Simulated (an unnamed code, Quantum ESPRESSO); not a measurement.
# GaN (Fm-3m): what a setting does to the phonons, part 2 of 4

Aim: how the phonons of GaN (Fm-3m) move with one setting, and at what cost.

Quantum ESPRESSO 7.5; DFT LDA, scalar-relativistic, plane waves, GBRV ultrasoft pseudopotentials.

So far. Step 5 (Linear response at Γ): The acoustic modes at Γ come out as far as 10.1 cm⁻¹ from zero, where they should vanish, a sizeable error of basis and grid. The relaxed cell has a = 4.184 Å (conventional setting).

### Step 6. Zone-centre analysis

A rigid shift of the crystal must cost nothing, but grids and finite bases break this; the acoustic sum rule is imposed before the matrix is diagonalised again.

File dynmat.in:

```
 &input
    fildyn='g.dyn',
    asr='simple',
    fileig='dynmat.eig',
 /
```

Command:

```console
$ dynmat.x -in dynmat.in > dynmat.out
```

Log:

```text
[banner, memory and clock lines left out]
Program DYNMAT v.7.5

     Reading Dynamical Matrix from file g.dyn
     ...Force constants read
     ...epsilon and Z* not read (not found on file)
     A direction for q was not specified:TO-LO splitting will be absent

     Polarizability (A^3 units)
     multiply by 1.000000 for Clausius-Mossotti correction
         0.000000    0.000000    0.000000
         0.000000    0.000000    0.000000
         0.000000    0.000000    0.000000

     IR activities are in (D/A)^2/amu units

# mode   [cm-1]    [THz]      IR
    1     -0.00   -0.0000    0.0000
    2     -0.00   -0.0000    0.0000
    3      0.00    0.0000    0.0000
    4    261.53    7.8406    0.0000
    5    261.53    7.8406    0.0000
    6    261.53    7.8406    0.0000
```

This step gave:

| Quantity | Value |
| --- | --- |
| highest optical zone-centre mode (no LO-TO term) | 261.5 cm⁻¹ |
| lowest optical zone-centre mode | 261.5 cm⁻¹ |

Unit eigenvectors of the mass-weighted matrix after the sum rule; no LO-TO term. The modes at Γ (shares of kinetic energy by element, %):

```tsv
mode	frequency (cm⁻¹)	symmetry	Ga %	N %
1	0.0	acoustic	83	17
2	0.0	acoustic	83	17
3	0.0	acoustic	83	17
4	261.5	T1u	17	83
5	261.5	T1u	17	83
6	261.5	T1u	17	83
```

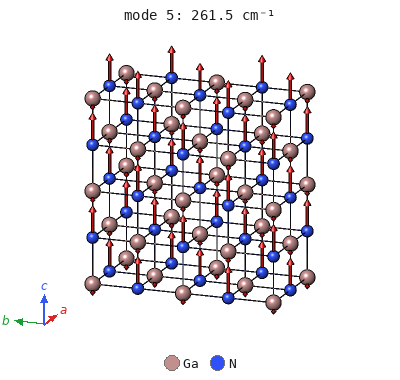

Displacement patterns of mode 5 at Γ; arrows are exaggerated. 1×2×2 conventional cells are drawn. Some periodic images of atoms are drawn too.

The rule moves no optical mode by more than 0.2 cm⁻¹.

### Step 7. Self-consistent run for the response, degauss 0.003 Ry

Smearing blurs the Fermi surface: a wide one hides Kohn anomalies, a narrow one needs more k-points.

File scf.in:

```
 &control
    calculation='scf',
    prefix='x',
    outdir='./tmp',
    pseudo_dir='./pseudo',
    tprnfor=.true.,
    tstress=.true.,
 /
 &system
    ibrav=0,
    nat=2,
    ntyp=2,
    ecutwfc=45.0,
    ecutrho=270.0,
    occupations='smearing',
    smearing='gaussian',
    degauss=0.003,
 /
 &electrons
    conv_thr=1.0d-12,
    mixing_beta=0.7,
    electron_maxstep=100,
 /
ATOMIC_SPECIES
 Ga     69.7230  Ga.upf
 N      14.0070  N.upf
CELL_PARAMETERS angstrom
    -2.091751626    0.000000000    2.091751626
     0.000000000    2.091751626    2.091751626
    -2.091751626    2.091751626    0.000000000
ATOMIC_POSITIONS crystal
 Ga     0.000000000   0.000000000   0.000000000
 N      0.500000000   0.500000000   0.500000000
K_POINTS automatic
 12 12 12 0 0 0
```

Command:

```console
$ OMP_NUM_THREADS=1 mpirun -n 4 pw.x -nk 4 -in scf.in > scf.out
```

Log:

```text
[banners, grids, parts of the stress and lines that vanish by symmetry left out]
[banner, memory and clock lines left out]
Program PWSCF v.7.5

[...]
kinetic-energy cutoff     =      45.0000  Ry
     charge density cutoff     =     270.0000  Ry
     scf convergence threshold =      1.0E-12
[...]
Exchange-correlation= SLA  PZ   NOGX NOGC
                           (   1   1   0   0   0   0   0)
[...]
48 Sym. Ops., with inversion, found
[...]
number of k points=    72  Gaussian smearing, width (Ry)=  0.0030
[...]
End of self-consistent calculation
[...]
the Fermi energy is    15.1631 ev
!    total energy              =    -435.15148475 Ry
[...]
convergence has been achieved in  10 iterations
[...]
atom    1 type  1   force =     0.00000000   -0.00000000    0.00000000
     atom    2 type  2   force =    -0.00000000    0.00000000   -0.00000000
     Total force =     0.000000     Total SCF correction =     0.000000
[...]
total   stress  (Ry/bohr**3)                   (kbar)     P=       -1.98
[...]
XML data file, charge density, pseudopotentials, collected wavefunctions
```

### Step 8. Zone-centre response, degauss 0.003 Ry

It starts from a fresh copy of the ground state of step 7.

File ph.in:

```
phonons
 &inputph
    prefix='x',
    outdir='./tmp',
    fildyn='s.dyn',
    tr2_ph=1.0d-18,
    alpha_mix(1)=0.4,
    nmix_ph=8,
 /
0.000000000 0.000000000 0.000000000
```

Command:

```console
$ OMP_NUM_THREADS=1 mpirun -n 4 ph.x -nk 4 -in ph.in > ph.out
```

Log:

```text
[banners, grids, parts of the stress and lines that vanish by symmetry left out]
[banner, memory and clock lines left out]
Program PHONON v.7.5

[...]
Exchange-correlation= PZ
                           (   1   1   0   0   0   0   0)
[...]
kinetic-energy cut-off    =      45.0000  Ry
     charge density cut-off    =     270.0000  Ry
     convergence threshold     =      1.0E-18
[...]
Exchange-correlation= PZ
                           (   1   1   0   0   0   0   0)
[...]
q = (   0.0000000   0.0000000   0.0000000 )
     49 Sym.Ops. (with q -> -q+G )
     G cutoff =  213.7234  (   9305 G-vectors)     FFT grid: ( 30, 30, 30)
     G cutoff =  142.4822  (   5029 G-vectors)  smooth grid: ( 24, 24, 24)
     number of k points=    72  Gaussian smearing, width (Ry)=  0.0030
[...]
Mode symmetry, O_h (m-3m)  point group:
[...]
Representation #   1 modes #   1   2   3
[...]
End of self-consistent calculation
     Convergence has been achieved
     Representation #   2 modes #   4   5   6
[...]
End of self-consistent calculation
     Convergence has been achieved
[...]
q = (    0.000000000   0.000000000   0.000000000 )
[...]
freq (    1) =      -0.302792 [THz] =     -10.100055 [cm-1]
     freq (    2) =      -0.302792 [THz] =     -10.100055 [cm-1]
     freq (    3) =      -0.302792 [THz] =     -10.100055 [cm-1]
     freq (    4) =       7.835103 [THz] =     261.350890 [cm-1]
     freq (    5) =       7.835103 [THz] =     261.350890 [cm-1]
     freq (    6) =       7.835103 [THz] =     261.350890 [cm-1]
[...]
Mode symmetry, O_h (m-3m)  point group:
     freq (   1-   3) =        -10.1  [cm-1]   --> T_1u G_15  G_4- I
     freq (   4-   6) =        261.4  [cm-1]   --> T_1u G_15  G_4- I
```

### Step 9. Ground state, degauss 0.006 Ry

scf.in, as its differences from that of step 7:

```diff
@@ -16,3 +16,3 @@
     smearing='gaussian',
-    degauss=0.003,
+    degauss=0.006,
  /
```

Command:

```console
$ OMP_NUM_THREADS=1 mpirun -n 4 pw.x -nk 4 -in scf.in > scf.out
```

Log:

```text
[banners, grids, parts of the stress and lines that vanish by symmetry left out]
[banner, memory and clock lines left out]
Program PWSCF v.7.5

[...]
kinetic-energy cutoff     =      45.0000  Ry
     charge density cutoff     =     270.0000  Ry
     scf convergence threshold =      1.0E-12
[...]
Exchange-correlation= SLA  PZ   NOGX NOGC
                           (   1   1   0   0   0   0   0)
[...]
48 Sym. Ops., with inversion, found
[...]
number of k points=    72  Gaussian smearing, width (Ry)=  0.0060
[...]
End of self-consistent calculation
[...]
the Fermi energy is    15.1708 ev
!    total energy              =    -435.15148475 Ry
[...]
convergence has been achieved in  10 iterations
[...]
atom    1 type  1   force =    -0.00000000   -0.00000000    0.00000000
     atom    2 type  2   force =     0.00000000    0.00000000    0.00000000
     Total force =     0.000000     Total SCF correction =     0.000000
[...]
total   stress  (Ry/bohr**3)                   (kbar)     P=       -1.98
[...]
XML data file, charge density, pseudopotentials, collected wavefunctions
```

### Step 10. Zone-centre response, degauss 0.006 Ry

It starts from a fresh copy of the ground state of step 9.

ph.in is that of step 8.

Command:

```console
$ OMP_NUM_THREADS=1 mpirun -n 4 ph.x -nk 4 -in ph.in > ph.out
```

Log:

```text
[banners, grids, parts of the stress and lines that vanish by symmetry left out]
[banner, memory and clock lines left out]
Program PHONON v.7.5

[...]
Exchange-correlation= PZ
                           (   1   1   0   0   0   0   0)
[...]
kinetic-energy cut-off    =      45.0000  Ry
     charge density cut-off    =     270.0000  Ry
     convergence threshold     =      1.0E-18
[...]
Exchange-correlation= PZ
                           (   1   1   0   0   0   0   0)
[...]
q = (   0.0000000   0.0000000   0.0000000 )
     49 Sym.Ops. (with q -> -q+G )
     G cutoff =  213.7234  (   9305 G-vectors)     FFT grid: ( 30, 30, 30)
     G cutoff =  142.4822  (   5029 G-vectors)  smooth grid: ( 24, 24, 24)
     number of k points=    72  Gaussian smearing, width (Ry)=  0.0060
[...]
Mode symmetry, O_h (m-3m)  point group:
[...]
Representation #   1 modes #   1   2   3
[...]
End of self-consistent calculation
     Convergence has been achieved
     Representation #   2 modes #   4   5   6
[...]
End of self-consistent calculation
     Convergence has been achieved
[...]
q = (    0.000000000   0.000000000   0.000000000 )
[...]
freq (    1) =      -0.302980 [THz] =     -10.106326 [cm-1]
     freq (    2) =      -0.302980 [THz] =     -10.106326 [cm-1]
     freq (    3) =      -0.302980 [THz] =     -10.106326 [cm-1]
     freq (    4) =       7.835087 [THz] =     261.350376 [cm-1]
     freq (    5) =       7.835087 [THz] =     261.350376 [cm-1]
     freq (    6) =       7.835087 [THz] =     261.350376 [cm-1]
[...]
Mode symmetry, O_h (m-3m)  point group:
     freq (   1-   3) =        -10.1  [cm-1]   --> T_1u G_15  G_4- I
     freq (   4-   6) =        261.4  [cm-1]   --> T_1u G_15  G_4- I
```

### Step 11. Self-consistent run for the response, degauss 0.01 Ry

scf.in, as its differences from that of step 9:

```diff
@@ -16,3 +16,3 @@
     smearing='gaussian',
-    degauss=0.006,
+    degauss=0.01,
  /
```

Command:

```console
$ OMP_NUM_THREADS=1 mpirun -n 4 pw.x -nk 4 -in scf.in > scf.out
```

Log:

```text
[banners, grids, parts of the stress and lines that vanish by symmetry left out]
[banner, memory and clock lines left out]
Program PWSCF v.7.5

[...]
kinetic-energy cutoff     =      45.0000  Ry
     charge density cutoff     =     270.0000  Ry
     scf convergence threshold =      1.0E-12
[...]
Exchange-correlation= SLA  PZ   NOGX NOGC
                           (   1   1   0   0   0   0   0)
[...]
48 Sym. Ops., with inversion, found
[...]
number of k points=    72  Gaussian smearing, width (Ry)=  0.0100
[...]
End of self-consistent calculation
[...]
the Fermi energy is    15.1878 ev
!    total energy              =    -435.15148480 Ry
[...]
convergence has been achieved in  10 iterations
[...]
atom    1 type  1   force =     0.00000000    0.00000000   -0.00000000
     atom    2 type  2   force =    -0.00000000   -0.00000000    0.00000000
     Total force =     0.000000     Total SCF correction =     0.000000
[...]
total   stress  (Ry/bohr**3)                   (kbar)     P=       -1.98
[...]
XML data file, charge density, pseudopotentials, collected wavefunctions
```

### Step 12. Linear response at Γ, degauss 0.01 Ry

It starts from a fresh copy of the ground state of step 11.

ph.in is that of step 10.

Command:

```console
$ OMP_NUM_THREADS=1 mpirun -n 4 ph.x -nk 4 -in ph.in > ph.out
```

Log:

```text
[banners, grids, parts of the stress and lines that vanish by symmetry left out]
[banner, memory and clock lines left out]
Program PHONON v.7.5

[...]
Exchange-correlation= PZ
                           (   1   1   0   0   0   0   0)
[...]
kinetic-energy cut-off    =      45.0000  Ry
     charge density cut-off    =     270.0000  Ry
     convergence threshold     =      1.0E-18
[...]
Exchange-correlation= PZ
                           (   1   1   0   0   0   0   0)
[...]
q = (   0.0000000   0.0000000   0.0000000 )
     49 Sym.Ops. (with q -> -q+G )
     G cutoff =  213.7234  (   9305 G-vectors)     FFT grid: ( 30, 30, 30)
     G cutoff =  142.4822  (   5029 G-vectors)  smooth grid: ( 24, 24, 24)
     number of k points=    72  Gaussian smearing, width (Ry)=  0.0100
[...]
Mode symmetry, O_h (m-3m)  point group:
[...]
Representation #   1 modes #   1   2   3
[...]
End of self-consistent calculation
     Convergence has been achieved
     Representation #   2 modes #   4   5   6
[...]
End of self-consistent calculation
     Convergence has been achieved
[...]
q = (    0.000000000   0.000000000   0.000000000 )
[...]
freq (    1) =      -0.303478 [THz] =     -10.122923 [cm-1]
     freq (    2) =      -0.303478 [THz] =     -10.122923 [cm-1]
     freq (    3) =      -0.303478 [THz] =     -10.122923 [cm-1]
     freq (    4) =       7.835119 [THz] =     261.351434 [cm-1]
     freq (    5) =       7.835119 [THz] =     261.351434 [cm-1]
     freq (    6) =       7.835119 [THz] =     261.351434 [cm-1]
[...]
Mode symmetry, O_h (m-3m)  point group:
     freq (   1-   3) =        -10.1  [cm-1]   --> T_1u G_15  G_4- I
     freq (   4-   6) =        261.4  [cm-1]   --> T_1u G_15  G_4- I
```

The highest optical mode lies at 261.4 cm⁻¹, +0.0 from the run before.

### Step 13. Self-consistent run for the response, degauss 0.02 Ry

scf.in, as its differences from that of step 11:

```diff
@@ -16,3 +16,3 @@
     smearing='gaussian',
-    degauss=0.01,
+    degauss=0.02,
  /
```

Command:

```console
$ OMP_NUM_THREADS=1 mpirun -n 4 pw.x -nk 4 -in scf.in > scf.out
```

Log:

```text
[banners, grids, parts of the stress and lines that vanish by symmetry left out]
[banner, memory and clock lines left out]
Program PWSCF v.7.5

[...]
kinetic-energy cutoff     =      45.0000  Ry
     charge density cutoff     =     270.0000  Ry
     scf convergence threshold =      1.0E-12
[...]
Exchange-correlation= SLA  PZ   NOGX NOGC
                           (   1   1   0   0   0   0   0)
[...]
48 Sym. Ops., with inversion, found
[...]
number of k points=    72  Gaussian smearing, width (Ry)=  0.0200
[...]
End of self-consistent calculation
[...]
the Fermi energy is    15.2932 ev
!    total energy              =    -435.15149387 Ry
[...]
convergence has been achieved in  12 iterations
[...]
atom    1 type  1   force =    -0.00000000   -0.00000000    0.00000000
     atom    2 type  2   force =     0.00000000    0.00000000    0.00000000
     Total force =     0.000000     Total SCF correction =     0.000000
[...]
total   stress  (Ry/bohr**3)                   (kbar)     P=       -1.59
[...]
XML data file, charge density, pseudopotentials, collected wavefunctions
```

### Step 14. Linear response at Γ, degauss 0.02 Ry

It starts from a fresh copy of the ground state of step 13.

ph.in is that of step 12.

Command:

```console
$ OMP_NUM_THREADS=1 mpirun -n 4 ph.x -nk 4 -in ph.in > ph.out
```

Log:

```text
[banners, grids, parts of the stress and lines that vanish by symmetry left out]
[banner, memory and clock lines left out]
Program PHONON v.7.5

[...]
Exchange-correlation= PZ
                           (   1   1   0   0   0   0   0)
[...]
kinetic-energy cut-off    =      45.0000  Ry
     charge density cut-off    =     270.0000  Ry
     convergence threshold     =      1.0E-18
[...]
Exchange-correlation= PZ
                           (   1   1   0   0   0   0   0)
[...]
q = (   0.0000000   0.0000000   0.0000000 )
     49 Sym.Ops. (with q -> -q+G )
     G cutoff =  213.7234  (   9305 G-vectors)     FFT grid: ( 30, 30, 30)
     G cutoff =  142.4822  (   5029 G-vectors)  smooth grid: ( 24, 24, 24)
     number of k points=    72  Gaussian smearing, width (Ry)=  0.0200
[...]
Mode symmetry, O_h (m-3m)  point group:
[...]
Representation #   1 modes #   1   2   3
[...]
End of self-consistent calculation
     Convergence has been achieved
     Representation #   2 modes #   4   5   6
[...]
End of self-consistent calculation
     Convergence has been achieved
[...]
q = (    0.000000000   0.000000000   0.000000000 )
[...]
freq (    1) =      -0.310645 [THz] =     -10.361995 [cm-1]
     freq (    2) =      -0.310645 [THz] =     -10.361995 [cm-1]
     freq (    3) =      -0.310645 [THz] =     -10.361995 [cm-1]
     freq (    4) =       7.839748 [THz] =     261.505842 [cm-1]
     freq (    5) =       7.839748 [THz] =     261.505842 [cm-1]
     freq (    6) =       7.839748 [THz] =     261.505842 [cm-1]
[...]
Mode symmetry, O_h (m-3m)  point group:
     freq (   1-   3) =        -10.4  [cm-1]   --> T_1u G_15  G_4- I
     freq (   4-   6) =        261.5  [cm-1]   --> T_1u G_15  G_4- I
```

The highest optical mode lies at 261.5 cm⁻¹, +0.2 from the run before.

### Step 15. Ground state, degauss 0.04 Ry

scf.in, as its differences from that of step 13:

```diff
@@ -16,3 +16,3 @@
     smearing='gaussian',
-    degauss=0.02,
+    degauss=0.04,
  /
```

Command:

```console
$ OMP_NUM_THREADS=1 mpirun -n 4 pw.x -nk 4 -in scf.in > scf.out
```

Log:

```text
[banners, grids, parts of the stress and lines that vanish by symmetry left out]
[banner, memory and clock lines left out]
Program PWSCF v.7.5

[...]
kinetic-energy cutoff     =      45.0000  Ry
     charge density cutoff     =     270.0000  Ry
     scf convergence threshold =      1.0E-12
[...]
Exchange-correlation= SLA  PZ   NOGX NOGC
                           (   1   1   0   0   0   0   0)
[...]
48 Sym. Ops., with inversion, found
[...]
number of k points=    72  Gaussian smearing, width (Ry)=  0.0400
[...]
End of self-consistent calculation
[...]
the Fermi energy is    15.5328 ev
!    total energy              =    -435.15162383 Ry
[...]
convergence has been achieved in  12 iterations
[...]
atom    1 type  1   force =    -0.00000000   -0.00000000   -0.00000000
     atom    2 type  2   force =    -0.00000000   -0.00000000    0.00000000
     Total force =     0.000000     Total SCF correction =     0.000000
[...]
total   stress  (Ry/bohr**3)                   (kbar)     P=        0.77
[...]
XML data file, charge density, pseudopotentials, collected wavefunctions
```

### Step 16. Linear response at Γ, degauss 0.04 Ry

It starts from a fresh copy of the ground state of step 15.

ph.in is that of step 14.

Command:

```console
$ OMP_NUM_THREADS=1 mpirun -n 4 ph.x -nk 4 -in ph.in > ph.out
```

Log:

```text
[banners, grids, parts of the stress and lines that vanish by symmetry left out]
[banner, memory and clock lines left out]
Program PHONON v.7.5

[...]
Exchange-correlation= PZ
                           (   1   1   0   0   0   0   0)
[...]
kinetic-energy cut-off    =      45.0000  Ry
     charge density cut-off    =     270.0000  Ry
     convergence threshold     =      1.0E-18
[...]
Exchange-correlation= PZ
                           (   1   1   0   0   0   0   0)
[...]
q = (   0.0000000   0.0000000   0.0000000 )
     49 Sym.Ops. (with q -> -q+G )
     G cutoff =  213.7234  (   9305 G-vectors)     FFT grid: ( 30, 30, 30)
     G cutoff =  142.4822  (   5029 G-vectors)  smooth grid: ( 24, 24, 24)
     number of k points=    72  Gaussian smearing, width (Ry)=  0.0400
[...]
Mode symmetry, O_h (m-3m)  point group:
[...]
Representation #   1 modes #   1   2   3
[...]
End of self-consistent calculation
     Convergence has been achieved
     Representation #   2 modes #   4   5   6
[...]
End of self-consistent calculation
     Convergence has been achieved
[...]
q = (    0.000000000   0.000000000   0.000000000 )
[...]
freq (    1) =      -0.308369 [THz] =     -10.286072 [cm-1]
     freq (    2) =      -0.308369 [THz] =     -10.286072 [cm-1]
     freq (    3) =      -0.308369 [THz] =     -10.286072 [cm-1]
     freq (    4) =       7.865058 [THz] =     262.350100 [cm-1]
     freq (    5) =       7.865058 [THz] =     262.350100 [cm-1]
     freq (    6) =       7.865058 [THz] =     262.350100 [cm-1]
[...]
Mode symmetry, O_h (m-3m)  point group:
     freq (   1-   3) =        -10.3  [cm-1]   --> T_1u G_15  G_4- I
     freq (   4-   6) =        262.4  [cm-1]   --> T_1u G_15  G_4- I
```

### Step 17. Self-consistent run for the response, degauss 0.08 Ry

scf.in, as its differences from that of step 15:

```diff
@@ -16,3 +16,3 @@
     smearing='gaussian',
-    degauss=0.04,
+    degauss=0.08,
  /
```

Command:

```console
$ OMP_NUM_THREADS=1 mpirun -n 4 pw.x -nk 4 -in scf.in > scf.out
```

Log:

```text
[banners, grids, parts of the stress and lines that vanish by symmetry left out]
[banner, memory and clock lines left out]
Program PWSCF v.7.5

[...]
kinetic-energy cutoff     =      45.0000  Ry
     charge density cutoff     =     270.0000  Ry
     scf convergence threshold =      1.0E-12
[...]
Exchange-correlation= SLA  PZ   NOGX NOGC
                           (   1   1   0   0   0   0   0)
[...]
48 Sym. Ops., with inversion, found
[...]
number of k points=    72  Gaussian smearing, width (Ry)=  0.0800
[...]
End of self-consistent calculation
[...]
the Fermi energy is    15.8937 ev
!    total energy              =    -435.15307006 Ry
[...]
convergence has been achieved in  12 iterations
[...]
atom    1 type  1   force =    -0.00000000   -0.00000000   -0.00000000
     atom    2 type  2   force =     0.00000000    0.00000000    0.00000000
     Total force =     0.000000     Total SCF correction =     0.000000
[...]
total   stress  (Ry/bohr**3)                   (kbar)     P=       13.11
[...]
XML data file, charge density, pseudopotentials, collected wavefunctions
```

(Part 2 of 4 ends here.)

[Host names and launcher messages were left out of these logs when they were recorded.]

[Logs are printed without paths, hosts, clocks, repeated set-up lines and the standing remarks that a program may print on its own settings, such as how far it seeks lower states.]

[Hosts, paths, dates, database ids (printed as entryN), source tags and the programs' standing remarks are cut or masked in the printed files.]
